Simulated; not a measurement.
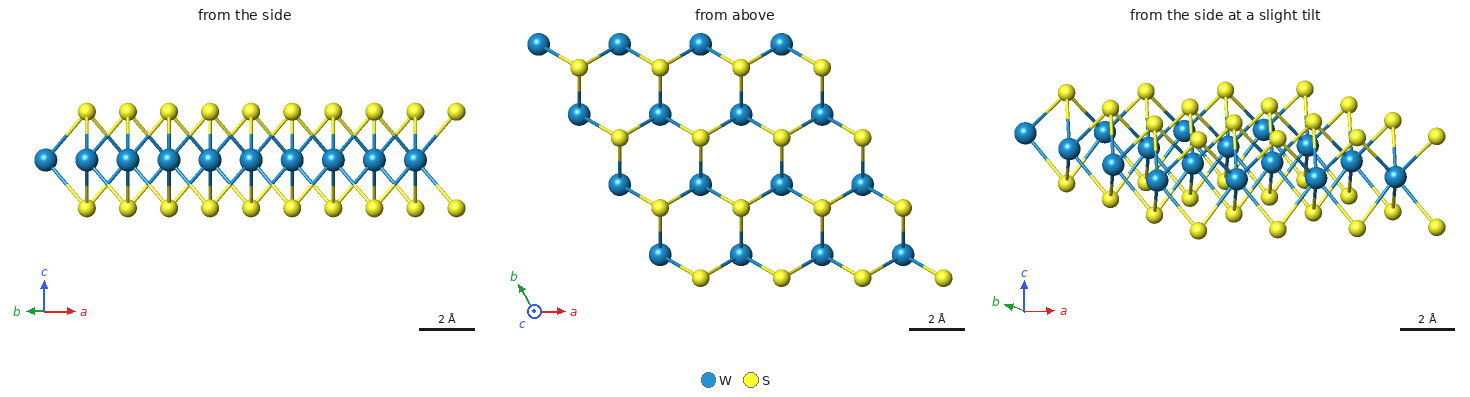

A ball-and-stick picture of a periodic sheet, seen from the side, from above and from the side at a slight tilt. The surface normal points up in side views; the vacuum is left out. 4×4 cells are drawn in the plane, with atoms at the edges repeated.

The cell holds 1 W, 2 S.

**With which atoms do the two faces end?**

The top face ends in S, the bottom face in S. The two faces are alike.

**How thick is it?**

About 3.5 Å from the lowest to the highest atom.

**Write the layer sequence, upper face first.**

Three planes: S / W / S.

**What bonds hold it together?**

W sits among six S in a distorted trigonal prismatic arrangement at about 2.5 Å. Each S has three W in a trigonal pyramidal arrangement at about 2.5 Å. Not all metal-metal contacts are counted. The bonds build WS2 layers parallel to the surface.

The model was built from a structure listed in the Materials Project. The cell was then strained or its atoms displaced on purpose. The program was used for an electronic-structure calculation on it.

At this level of theory the run's own cell isn't at rest (forces up to 2.4 eV/Å), so its distances can differ from those at equilibrium, the more so the softer the solid.

Cost: a run of the r2SCAN single point behind this (3 atoms in its input) needed 15 s of wall time on one thread of Arm Neoverse V2, with a peak memory of 0.68 GiB. Launch command: `dft run input.yaml --threads 1 --pin off --max-ram 2560MiB --backend cpu --events-out ev --progress --plain --runs-dir out`. The host was shared, so the time is rough. The program was a development build.
